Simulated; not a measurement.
# How Cu3N absorbs and reflects light, part 2 of 2

What colour and refractive index does Cu3N have at this level of theory? The cell comes from an older database entry, whose edges can differ from later determinations, mostly by under a per cent.

DFT, PBE, plane-wave PAW, default files, scalar-relativistic, independent-particle optical response without local fields.

So far. Step 2 (Ground state and bands): There is a gap, 0.17 eV on the path, so no carriers' term is needed. The cell is left with a pressure of 2.0 GPa, as it stands unrelaxed at this level.

The database entry behind the starting cell differs from later determinations by our own check (0.1 to 0.3 % short, probably kX units), so it need not match the best structure at ambient conditions.

### Step 3. Spectrum (continued)

Values under 1 per cm are given as 1. Absorption coefficient, any direction against photon energy:

```csv
photon energy (eV),"absorption coefficient, any direction (1/cm)"
0.00,1
1.00,70879
2.00,3.7e5
3.00,4.5e5
4.00,6.9e5
5.00,6.4e5
6.00,8.4e5
7.00,9.2e5
8.00,9.0e5
9.00,1.1e6
10.00,1.2e6
11.00,1.2e6
12.00,1.0e6
13.00,1.2e6
14.00,1.0e6
15.00,1.0e6
16.00,7.9e5
17.00,5.3e5
18.00,5.4e5
19.00,6.4e5
20.00,7.7e5
21.00,8.9e5
22.00,1.1e6
```

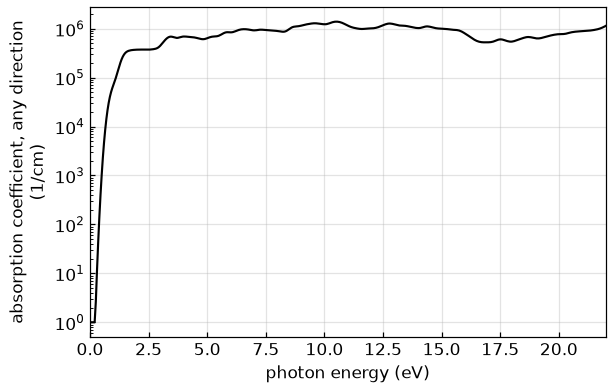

Absorption coefficient, any direction against photon energy.

The reflectivity at normal incidence, any direction has structure finer than the step of the table below, so its rows give means over 1 eV, whole bins alone (the curve runs from 0 to 22 eV). Peaks (eV: height): 1.4: 45.6, 3.4: 38.1, 10.7: 31.0, 12.9: 21.4.

Table of reflectivity at normal incidence, any direction by photon energy; means over each step:

```csv
photon energy (eV),"reflectivity at normal incidence, any direction (%)"
1,41.6
2,37.8
3,33.8
4,32.0
5,24.4
6,26.7
7,25.5
8,20.1
9,24.0
10,26.3
11,25.3
12,15.5
13,19.7
14,16.1
15,14.7
16,11.3
17,3.79
18,2.79
19,2.87
20,3.36
21,4.08
```

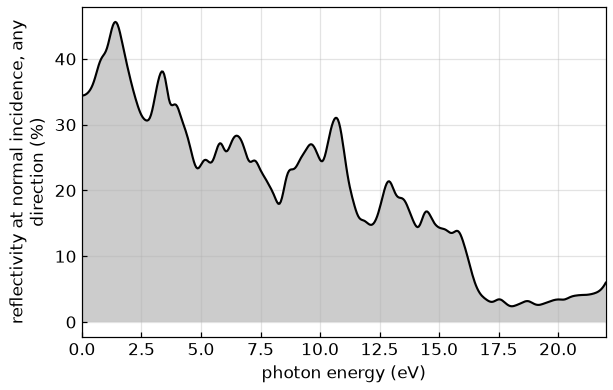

Reflectivity at normal incidence, any direction, plotted against photon energy.

Loss function −Im 1/ε at q → 0, any direction against energy loss; read off at these points:

```csv
energy loss (eV),"loss function −Im 1/ε at q → 0, any direction"
0.0,0
1.0,0.0150
2.0,0.0782
3.0,0.0789
4.0,0.144
5.0,0.178
6.0,0.194
7.0,0.261
8.0,0.315
9.0,0.274
10.0,0.362
11.0,0.571
11.4,0.661
12.0,0.597
13.0,0.644
14.0,0.844
15.0,1.01
16.0,1.46
17.0,0.795
18.0,0.597
19.0,0.576
20.0,0.549
21.0,0.577
22.0,0.604
```

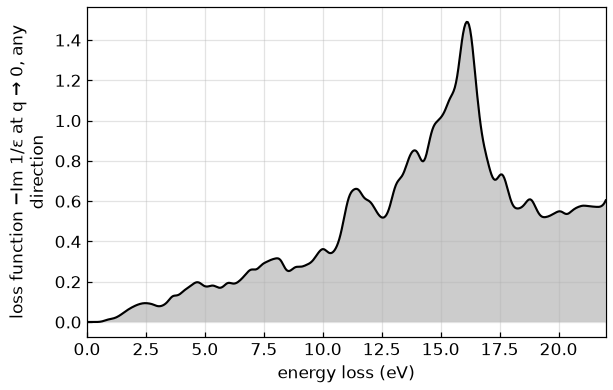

Loss function −Im 1/ε at q → 0, any direction, plotted against energy loss.

At chosen wavelengths:

```csv
wavelength (nm),n,k,R (%),1/α
1064,4.59,1.050,43.2,81 nm
633,2.92,1.869,38.0,27 nm
532,2.66,1.578,33.0,27 nm
450,2.69,1.376,30.6,26 nm
405,2.88,1.563,34.1,21 nm
308,1.97,1.692,32.6,14 nm
248,1.90,1.256,23.9,16 nm
```

Rows near the edge hang on the gap, which this functional as a rule makes too small, and phonon-assisted absorption is left out.

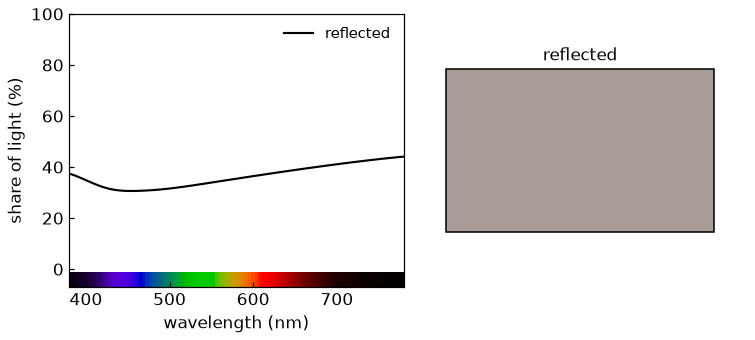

Light reflected across the visible range, with the colour that it makes of daylight (sRGB).

A polished face would reflect 34 % of daylight and look grey (CIE x = 0.329, y = 0.338 under D65).

The f-sum over the summed bands holds 19.8 of the cell's 62 electrons outside the frozen cores, 26 of which lie in bands more than 12 eV below the Fermi level, whose transitions come at higher energies. Up to 22 eV the strength has a mean oscillator energy of 4.5 eV, well above the main peak, so higher transitions carry much of it.

### Step 4. Summary of results

| Item | Value |
| --- | --- |
| gap on the path | 0.167 eV |
| least direct gap on the path | 0.698 eV |
| electronic dielectric constant ε∞, mean over x, y and z (by symmetry where fewer were run) (independent particles) | 14.7 |
| absorption onset, first axis (α over 10⁴ cm⁻¹, or the direct gap if that lies higher) | 0.694 eV |
| main peak of Im epsilon, first axis | 1.46 eV |
| centre of weight of the strongest loss peak in the window, first axis | 15.7 eV |
| photocurrent from vertical transitions in a film 500 nm thick on a perfect mirror (two passes), AM1.5G, no front reflection, all carriers collected | 60.0 mA/cm² |

At this level (PBE, independent particles) Cu3N has ε∞ = 14.7 and n = 4.40 at 1550 nm; absorption sets in near 0.7 eV, and Im ε peaks at 1.5 eV. The gap is indirect (0.17 eV), so absorption without phonons can begin only at the direct gap of 0.70 eV. Absorption passes 10⁴ cm⁻¹ from the direct gap on, 0.69 eV, in the infrared, so it absorbs across the visible. The strongest loss structure up to 22 eV has its centre of weight at 15.7 eV; a free-electron gas of the 19.8 electrons in the f-sum would put its plasmon at 22.2 eV. Distinct maxima of Im ε, read by a parabola through the highest points, lie at 1.46 eV (17), 3.27 eV (10), 5.73 eV (5.3) and 8.64 eV (3.7). The f-sum over the summed bands holds 19.8 of the cell's 62 electrons outside the frozen cores, 26 of which lie in bands more than 12 eV below the Fermi level, whose transitions come at higher energies. Up to 22 eV the strength has a mean oscillator energy of 4.5 eV, well above the main peak, so higher transitions carry much of it. A polished face would reflect 34 % of daylight and look grey (CIE x = 0.329, y = 0.338 under D65). Excitons and phonon-assisted transitions are missing, and so are local fields; PBE gaps are as a rule too small, which pulls the onset down and ε∞ up. In the base run ε includes the program's bounded estimate of what the bands above those summed add.

Measured cost of this study's runs, whether or not they are used above (PBE, Cu3N, 4 atoms, k-mesh 6×6×6, cutoff 420 eV), all on 4 threads of Intel Xeon Platinum 8488C (Sapphire Rapids), shared host:

| run | dense mesh | wall time |
| --- | --- | --- |
| SCF and bands | – | 1.6 s |
| SCF and optical response | 8×8×8 | 20 s |

[Logs are printed without paths, hosts, clocks, repeated set-up lines and the standing remarks that a program may print on its own settings, such as how far it seeks lower states.]

[Hosts, paths, dates, database ids (printed as entryN), source tags and the programs' standing remarks are cut or masked in the printed files.]
